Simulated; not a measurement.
**BO (quartet): one geometry, many settings at distance B1–O2 = 1.248 Å**

Aim: run BO (quartet) at one geometry under a spread of methods and options, and see what each costs and gives.

Computed with an electronic-structure code, Gaussian basis. Level: the settings change from run to run.

21 further runs of the same task are left out: 15 that didn't finish, 6 set aside as unsound or not needed.

### 1 The system

The geometry derives from a PBE0/def2-TZVP stationary point (not a proven minimum). One bond is set to the value named and the two fragments are kept rigid.

2 atoms, charge 0, spin multiplicity 4.

Atoms are counted from 1 here; the program's logs count them from 0.

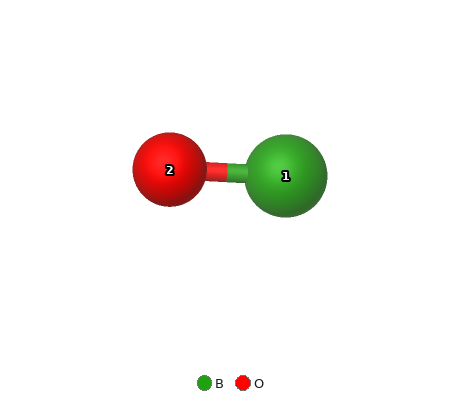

The geometry (boron green, oxygen red); atoms are numbered from 1 in the order of the file.

### 2 CISDT/STO-3G

in.yaml

```yaml
crystal:
  periodic: [false, false, false]
  atoms:
    - {symbol: B, position_ang: [0.000000, 0.000000, 0.000000]}
    - {symbol: O, position_ang: [0.000000, 0.000000, 1.248000]}
basis:
  gaussian: {orbitals: STO-3G}
magnetization: {spin_polarized: false, initial_magnetization: 3}
correlation: {active_space: {ras: {orbitals: [3, 3, 2], electrons: 9, max_holes: 3, max_particles: 3}, fixed_orbitals: true}}
output: {forces: true}
```

Started as:

```
> dft run in.yaml --threads 1 --pin off --events-out ev --progress --plain --max-ram 2393MiB
```

Output:

```text
Functional definition: HF
  name "HF"
  cite "Fock, Z. Phys. 61, 126 (1930) doi:10.1007/BF01340294"
  parent pbe
  exchange = exact_x
  correlation = 0
135 factors; integrals over basis functions are off by at most 4.6e-5 eV
mean field evaluation 1: about -2664.9215 eV, gradient 7.3e0 eV
mean field evaluation 2: about -2664.9682 eV, gradient 7.3e0 eV
mean field evaluation 4: about -2665.9116 eV, gradient 8.8e-1 eV
mean field evaluation 8: about -2665.9190 eV, gradient 1.2e-4 eV
mean field evaluation 16: about -2666.6179 eV, gradient 1.8e-2 eV
mean field evaluation 32: about -2666.6184 eV, gradient 7.1e-2 eV
mean field evaluation 64: about -2665.5277 eV, gradient 5.6e0 eV
mean field evaluation 96: about -2665.9190 eV, gradient 5.1e-6 eV
mean field -2666.61682213 eV, -97.9963607154 hartree, gradient 1.4e-6 eV, S^2 3.750000; 9 other end points of the search recorded, 0 dependent functions left out
reference -2666.61682213 eV, -97.9963607154 hartree; 8, 5 occupied and 2, 5 virtual orbitals, 135 factors
state -2668.45308298 eV, -98.0638420569 hartree
the calculation of the forces begins
Total energy: -2668.45308298 eV, -98.0638420569 hartree
Atom 0 at     0.000000     0.000000     0.000000 Å, force     0.000000    -0.000000   -12.673997 eV/Å
Atom 1 at     0.000000     0.000000     1.248000 Å, force    -0.000000     0.000000    12.673997 eV/Å
Dipole moment:     0.000000     0.000000     0.019791 e Å
```

Wall time 0.18 s (1 thread of Arm Neoverse V2, shared host).

From the report: 321 determinants.

### 3 MRCISD+Q(relaxed)(3,4)/6-31G

in.yaml

```yaml
crystal:
  periodic: [false, false, false]
  atoms:
    - {symbol: B, position_ang: [0.000000, 0.000000, 0.000000]}
    - {symbol: O, position_ang: [0.000000, 0.000000, 1.248000]}
basis:
  gaussian: {orbitals: 6-31G}
magnetization: {spin_polarized: false, initial_magnetization: 3}
correlation: {method: fic_mrcisd_q_relaxed, electrons: all, active_space: {window: {electrons: 3, orbitals: 4}}}
accuracy: high
scf: {lower_state_search: light}
```

Launched as before.

Output, shortened:

```text
Functional definition: HF
  name "HF"
  cite "Fock, Z. Phys. 61, 126 (1930) doi:10.1007/BF01340294"
  parent pbe
[...]
357 factors; integrals over basis functions are off by at most 3.1e-9 eV
[...]
mean field -2702.27047675 eV, -99.3066083558 hartree, gradient 4.3e-8 eV, S^2 3.750000; 9 other end points of the search recorded, 0 dependent functions left out
reference -2702.27047675 eV, -99.3066083558 hartree; 8, 5 occupied and 10, 13 virtual orbitals, 357 factors
state -2702.27047675 eV, -99.3066083558 hartree
contracted CI cycle   1: correlation 0.00000000 eV, 0.0000000000 hartree, residual 1.70e1 eV
contracted CI cycle   2: correlation -2.88798993 eV, -0.1061316722 hartree, residual 2.47e0 eV
contracted CI cycle   3: correlation -3.02277436 eV, -0.1110849088 hartree, residual 1.02e0 eV
contracted CI cycle   4: correlation -3.04867864 eV, -0.1120368734 hartree, residual 5.16e-1 eV
[...]
contracted CI cycle  11: correlation -3.06724777 eV, -0.1127192765 hartree, residual 6.37e-4 eV
contracted CI cycle  12: correlation -3.06724778 eV, -0.1127192767 hartree, residual 2.35e-4 eV
contracted CI cycle  13: correlation -3.06724778 eV, -0.1127192767 hartree, residual 6.72e-5 eV
contracted CI cycle  14: correlation -3.06724778 eV, -0.1127192767 hartree, residual 2.91e-5 eV
contracted CI cycle  15: correlation -3.06724778 eV, -0.1127192767 hartree, residual 2.53e-5 eV
contracted CI cycle  16: correlation -3.06724778 eV, -0.1127192767 hartree, residual 1.22e-5 eV
contracted CI cycle  17: correlation -3.06724778 eV, -0.1127192767 hartree, residual 2.95e-6 eV
contracted CI cycle  18: correlation -3.06724778 eV, -0.1127192767 hartree, residual 7.38e-7 eV
contracted CI cycle  19: correlation -3.06724778 eV, -0.1127192767 hartree, residual 2.47e-7 eV
state -2702.27047675 eV, -99.3066083558 hartree; corrected -2705.55576961 eV, -99.4273406415 hartree
WARN: 1 active orbitals are nearly empty or full. The corrections depend on them more than the energy does, and are more stable in an active space without them
Total energy: -2705.55576961 eV, -99.4273406415 hartree
```

Run time: 0.9 s. Hardware: 1 thread of Arm Neoverse V2, shared host.

From the report: 1 determinant; active occupations 1.00, 1.00, 1.00, 0.00. The report marks this result as in doubt.

### 4 NEVPT4(SD)(7,7)/6-31G

in.yaml

```yaml
crystal:
  periodic: [false, false, false]
  atoms:
    - {symbol: B, position_ang: [0.000000, 0.000000, 0.000000]}
    - {symbol: O, position_ang: [0.000000, 0.000000, 1.248000]}
basis:
  gaussian: {orbitals: 6-31G, fitting: {mean_field: def2-universal-jkfit}}
magnetization: {spin_polarized: false, initial_magnetization: 3}
correlation: {method: fic_nevpt4_sd, electrons: outside_noble_gas, active_space: {window: {electrons: 7, orbitals: 7}, states: [{multiplicity: 4, weights: [1, 0.5, 0.5]}, {multiplicity: 6, weights: [1]}]}}
scf: {lower_state_search: off}
```

The command is unchanged.

Output, shortened:

```text
Functional definition: HF
  name "HF"
  cite "Fock, Z. Phys. 61, 126 (1930) doi:10.1007/BF01340294"
  parent pbe
[...]
152 factors; integrals over basis functions are off by at most 3.1e-3 eV
[...]
mean field -2701.69716371 eV, -99.2855394903 hartree, gradient 7.6e-7 eV, S^2 3.750000; 0 other end points of the search recorded, 0 dependent functions left out
reference -2701.69716371 eV, -99.2855394903 hartree; 8, 5 occupied and 10, 13 virtual orbitals, 152 factors
state -2703.63600245 eV, -99.3567904999 hartree
state -2702.68462229 eV, -99.3218279238 hartree
state -2702.68462229 eV, -99.3218279238 hartree
state -2703.63600245 eV, -99.3567904999 hartree; corrected -2705.76321522 eV, -99.4349641273 hartree
state -2702.68462229 eV, -99.3218279238 hartree; corrected -2704.87611256 eV, -99.4023637056 hartree
state -2702.68462229 eV, -99.3218279238 hartree; corrected -2704.87611256 eV, -99.4023637056 hartree
state -2695.98037297 eV, -99.0754513054 hartree
state -2695.98037297 eV, -99.0754513054 hartree; corrected -2697.79255451 eV, -99.1420477489 hartree
Total energy: -2702.81062743 eV, -99.3264585273 hartree
Checks for a lower state left out: stability, starts, cluster_reference, orbital_swaps, neighbouring_geometries, increment
```

Wall time 1.2 s (1 thread of Arm Neoverse V2, shared host).

From the report: 113 determinants; active occupations (of the averaged states) 1.98, 1.32, 1.32, 1.00, 0.68, 0.68, 0.02.

### 5 CCSD(T) on ROHF/x2c-TZVPPall

in.yaml

```yaml
crystal:
  periodic: [false, false, false]
  atoms:
    - {symbol: B, position_ang: [0.000000, 0.000000, 0.000000]}
    - {symbol: O, position_ang: [0.000000, 0.000000, 1.248000]}
basis:
  gaussian: {orbitals: x2c-TZVPPall}
magnetization: {spin_polarized: false, initial_magnetization: 3}
correlation: {method: ccsd_t, electrons: outside_noble_gas}
```

Launched as before.

Output, shortened:

```text
Functional definition: HF
  name "HF"
  cite "Fock, Z. Phys. 61, 126 (1930) doi:10.1007/BF01340294"
  parent pbe
[...]
402 factors; integrals over basis functions are off by at most 1.6e-3 eV
[...]
mean field -2706.10954419 eV, -99.4476914819 hartree, gradient 7.7e-7 eV, S^2 3.750000; 11 other end points of the search recorded, 0 dependent functions left out
[...]
determinant -2706.10954419 eV, -99.4476914819 hartree, with singles and doubles -2712.65242298 eV, -99.6881378427 hartree
determinant -2705.57067656 eV, -99.4278884620 hartree, with singles and doubles -2712.08605143 eV, -99.6673240720 hartree
determinant -2703.43365018 eV, -99.3493541911 hartree, with singles and doubles -2710.16235408 eV, -99.5966294984 hartree
2 core orbitals not correlated: weight in the atoms' cores, before any rotation towards them, 1.000 or more for the frozen orbitals, at most 0.000 for the correlated occupied ones
reference -2706.10954419 eV, -99.4476914819 hartree; 6, 3 occupied and 54, 57 virtual orbitals, 402 factors
second order -5.95644792 eV of doubles, -0.10454825 eV of singles
cycle   1  -6.52571857 eV  change   -7.2e-1 eV  update   2.0e-2
[...]
cycle  12  -6.55809238 eV  change    3.5e-6 eV  update   4.4e-6
perturbative correction -0.22485785 eV, -0.0082633734 hartree
Total energy: -2712.89249441 eV, -99.6969603050 hartree
Relativity: scalar
```

Run time: 3.5 s. Hardware: 1 thread of Arm Neoverse V2, shared host.

From the report: correlation -6.7830 eV; T1 0.019; largest double amplitude 0.09.

### 6 NEVPT2(5,7)/6-31G*

in.yaml

```yaml
crystal:
  periodic: [false, false, false]
  atoms:
    - {symbol: B, position_ang: [0.000000, 0.000000, 0.000000]}
    - {symbol: O, position_ang: [0.000000, 0.000000, 1.248000]}
basis:
  gaussian: {orbitals: "6-31G*", point_charges: [{charge: -1.00, position_ang: [3.206, -0.481, 0.924]}]}
magnetization: {spin_polarized: false, initial_magnetization: 3}
correlation: {method: sc_nevpt2, electrons: valence, active_space: {window: {electrons: 5, orbitals: 7}, states: [{multiplicity: 4, weights: [1, 1]}]}}
output: {forces: true}
```

Same command.

Output, shortened:

```text
Functional definition: HF
  name "HF"
  cite "Fock, Z. Phys. 61, 126 (1930) doi:10.1007/BF01340294"
  parent pbe
[...]
457 factors; integrals over basis functions are off by at most 2.0e-7 eV
[...]
mean field -2703.51477084 eV, -99.3523353202 hartree, gradient 3.8e-6 eV, S^2 3.750000; 10 other end points of the search recorded, 0 dependent functions left out
reference -2703.51477084 eV, -99.3523353202 hartree; 8, 5 occupied and 22, 25 virtual orbitals, 457 factors
state -2704.52730628 eV, -99.3895453114 hartree
state -2703.87729806 eV, -99.3656579499 hartree
state -2704.52730628 eV, -99.3895453114 hartree; corrected -2708.34816358 eV, -99.5299592273 hartree
state -2703.87729806 eV, -99.3656579499 hartree; corrected -2707.67627567 eV, -99.5052678019 hartree
[...]
Total energy: -2708.01221962 eV, -99.5176135146 hartree
Atom 0 at     0.000000     0.000000     0.000000 Å, force     0.192754    -0.028919    -9.804923 eV/Å
Atom 1 at     0.000000     0.000000     1.248000 Å, force    -0.001718     0.000258     9.860651 eV/Å
Dipole moment:     0.113379    -0.017010    -0.025078 e Å
```

It took 1.4 s on 1 thread of Arm Neoverse V2, shared host.

From the report: 245 determinants; active occupations (of the averaged states) 1.59, 1.38, 1.00, 0.72, 0.30, 0.01, 0.01.

### 7 CCSD on ROHF/def2-SVP

in.yaml

```yaml
crystal:
  periodic: [false, false, false]
  atoms:
    - {symbol: B, position_ang: [0.000000, 0.000000, 0.000000]}
    - {symbol: O, position_ang: [0.000000, 0.000000, 1.248000]}
basis:
  gaussian: {orbitals: def2-SVP}
magnetization: {spin_polarized: false, initial_magnetization: 3}
correlation: {method: ccsd, electrons: outside_noble_gas}
accuracy: high
scf: {omitted_lower_state_checks: [cluster_reference]}
```

Launched as before.

Output, shortened:

```text
Functional definition: HF
  name "HF"
  cite "Fock, Z. Phys. 61, 126 (1930) doi:10.1007/BF01340294"
  parent pbe
[...]
521 factors; integrals over basis functions are off by at most 3.5e-9 eV
[...]
mean field -2701.17460447 eV, -99.2663357923 hartree, gradient 3.2e-8 eV, S^2 3.750000; 9 other end points of the search recorded, 0 dependent functions left out
2 core orbitals not correlated: weight in the atoms' cores, before any rotation towards them, 1.000 or more for the frozen orbitals, at most 0.000 for the correlated occupied ones
reference -2701.17460447 eV, -99.2663357923 hartree; 6, 3 occupied and 20, 23 virtual orbitals, 521 factors
second order -4.54837192 eV of doubles, -0.08799235 eV of singles
cycle   1  -4.94449550 eV  change   -3.1e-1 eV  update   5.2e-2
[...]
cycle  28  -5.16507551 eV  change   2.4e-10 eV  update  4.5e-10
Total energy: -2706.33967998 eV, -99.4561488164 hartree
Checks for a lower state left out: cluster_reference
```

It took 0.69 s on 1 thread of Arm Neoverse V2, shared host.

From the report: correlation -5.1651 eV; T1 0.020; largest double amplitude 0.14.

### 8 CASSCF(3,5)/def2-SVP

in.yaml

```yaml
crystal:
  periodic: [false, false, false]
  atoms:
    - {symbol: B, position_ang: [0.000000, 0.000000, 0.000000]}
    - {symbol: O, position_ang: [0.000000, 0.000000, 1.248000]}
basis:
  gaussian: {orbitals: def2-SVP, point_charges: [{charge: 1.00, position_ang: [3.419, 0.143, -0.144]}]}
magnetization: {spin_polarized: false, initial_magnetization: 3}
hamiltonian: {pseudopotentials: {relativity: scalar}}
correlation: {active_space: {window: {electrons: 3, orbitals: 5}}}
```

The command is unchanged.

Output:

```text
Functional definition: HF
  name "HF"
  cite "Fock, Z. Phys. 61, 126 (1930) doi:10.1007/BF01340294"
  parent pbe
  exchange = exact_x
  correlation = 0
274 factors; integrals over basis functions are off by at most 9.7e-4 eV
mean field evaluation 1: about -2701.0553 eV, gradient 1.1e1 eV
mean field evaluation 2: about -2701.0590 eV, gradient 1.1e1 eV
mean field evaluation 4: about -2702.3947 eV, gradient 9.5e-1 eV
mean field evaluation 8: about -2702.4052 eV, gradient 4.0e-2 eV
mean field evaluation 16: about -2702.7867 eV, gradient 5.7e-1 eV
mean field evaluation 32: about -2702.8665 eV, gradient 2.2e-1 eV
mean field evaluation 64: about -2702.8169 eV, gradient 1.2e0 eV
mean field evaluation 96: about -2702.8681 eV, gradient 1.6e-1 eV
mean field -2702.87286833 eV, -99.3287458382 hartree, gradient 3.3e-6 eV, S^2 3.750000; 10 other end points of the search recorded, 0 dependent functions left out
reference -2702.87286833 eV, -99.3287458382 hartree; 8, 5 occupied and 20, 23 virtual orbitals, 274 factors
state -2702.94124463 eV, -99.3312586208 hartree
Total energy: -2702.94124463 eV, -99.3312586208 hartree
Relativity: scalar
```

Run time: 0.58 s. Hardware: 1 thread of Arm Neoverse V2, shared host.

From the report: 10 determinants; active occupations 1.00, 1.00, 1.00, 0.00, 0.00.

### 9 CASSCF(3,5)/cc-pVDZ

in.yaml

```yaml
crystal:
  periodic: [false, false, false]
  atoms:
    - {symbol: B, position_ang: [0.000000, 0.000000, 0.000000]}
    - {symbol: O, position_ang: [0.000000, 0.000000, 1.248000]}
basis:
  gaussian: {orbitals: cc-pVDZ}
magnetization: {spin_polarized: false, initial_magnetization: 3}
correlation: {active_space: {window: {electrons: 3, orbitals: 5}}}
output: {forces: true}
```

The command is unchanged.

Output, shortened:

```text
Functional definition: HF
  name "HF"
  cite "Fock, Z. Phys. 61, 126 (1930) doi:10.1007/BF01340294"
  parent pbe
[...]
260 factors; integrals over basis functions are off by at most 8.1e-4 eV
[...]
mean field -2703.51631893 eV, -99.3523922113 hartree, gradient 2.8e-6 eV, S^2 3.750000; 9 other end points of the search recorded, 0 dependent functions left out
reference -2703.51631893 eV, -99.3523922113 hartree; 8, 5 occupied and 20, 23 virtual orbitals, 260 factors
state -2703.58103728 eV, -99.3547705669 hartree
[...]
Total energy: -2703.58103728 eV, -99.3547705669 hartree
Atom 0 at     0.000000     0.000000     0.000000 Å, force     0.000000     0.000000    -8.968697 eV/Å
Atom 1 at     0.000000     0.000000     1.248000 Å, force    -0.000000    -0.000000     8.968697 eV/Å
Dipole moment:     0.000000     0.000000    -0.063095 e Å
```

Run time: 0.45 s. Hardware: 1 thread of Arm Neoverse V2, shared host.

From the report: 10 determinants; active occupations 1.00, 1.00, 1.00, 0.00, 0.00.

### 10 CISDTQ/STO-3G

in.yaml

```yaml
crystal:
  periodic: [false, false, false]
  atoms:
    - {symbol: B, position_ang: [0.000000, 0.000000, 0.000000]}
    - {symbol: O, position_ang: [0.000000, 0.000000, 1.248000]}
basis:
  gaussian: {orbitals: STO-3G}
magnetization: {spin_polarized: false, initial_magnetization: 3}
correlation: {active_space: {ras: {orbitals: [3, 3, 2], electrons: 9, max_holes: 4, max_particles: 4}, fixed_orbitals: true}}
output: {forces: true}
```

The command is unchanged.

Output, shortened:

```text
Functional definition: HF
  name "HF"
  cite "Fock, Z. Phys. 61, 126 (1930) doi:10.1007/BF01340294"
  parent pbe
[...]
135 factors; integrals over basis functions are off by at most 4.6e-5 eV
[...]
mean field -2666.61682213 eV, -97.9963607154 hartree, gradient 1.4e-6 eV, S^2 3.750000; 9 other end points of the search recorded, 0 dependent functions left out
reference -2666.61682213 eV, -97.9963607154 hartree; 8, 5 occupied and 2, 5 virtual orbitals, 135 factors
state -2668.45587693 eV, -98.0639447329 hartree
[...]
Total energy: -2668.45587693 eV, -98.0639447329 hartree
Atom 0 at     0.000000     0.000000     0.000000 Å, force     0.000000    -0.000000   -12.674390 eV/Å
Atom 1 at     0.000000     0.000000     1.248000 Å, force    -0.000000     0.000000    12.674390 eV/Å
Dipole moment:     0.000000     0.000000     0.020574 e Å
```

It took 0.21 s on 1 thread of Arm Neoverse V2, shared host.

From the report: 378 determinants.

### 11 The runs in one table

 † marks a result that the program doubts.

| level | correlated | functions | energy (eV) | time |
| --- | --- | --- | --- | --- |
| CISDT/STO-3G | outside noble gas | 10 | -2668.4531 | 0.18 s |
| MRCISD+Q(relaxed)(3,4)/6-31G † | all | 18 | -2705.5558 | 0.9 s |
| NEVPT4(SD)(7,7)/6-31G (mean of several states) | outside noble gas | 18 | -2702.8106 | 1.2 s |
| CCSD(T) on ROHF/x2c-TZVPPall | outside noble gas | 62 | -2712.8925 | 3.5 s |
| NEVPT2(5,7)/6-31G* (mean of several states, beside a point charge) | valence | 30 | -2708.0122 | 1.4 s |
| CCSD on ROHF/def2-SVP | outside noble gas | 28 | -2706.3397 | 0.69 s |
| CASSCF(3,5)/def2-SVP (beside a point charge, relativity set) |  | 28 | -2702.9412 | 0.58 s |
| CASSCF(3,5)/cc-pVDZ |  | 28 | -2703.5810 | 0.45 s |
| CISDTQ/STO-3G | valence | 10 | -2668.4559 | 0.21 s |

### 12 What came out

| quantity | value |
| --- | --- |
| runs | 9 |
| quickest | CISDT/STO-3G, 0.18 s |
| slowest | CCSD(T) on ROHF/x2c-TZVPPall, 3.5 s |

What this shows: Total energies in different bases, with other cores or another treatment of relativity can't be set against each other. CCSD(T) on ROHF/x2c-TZVPPall took 19 times as long as CISDT/STO-3G; the jobs differ in more than the method.
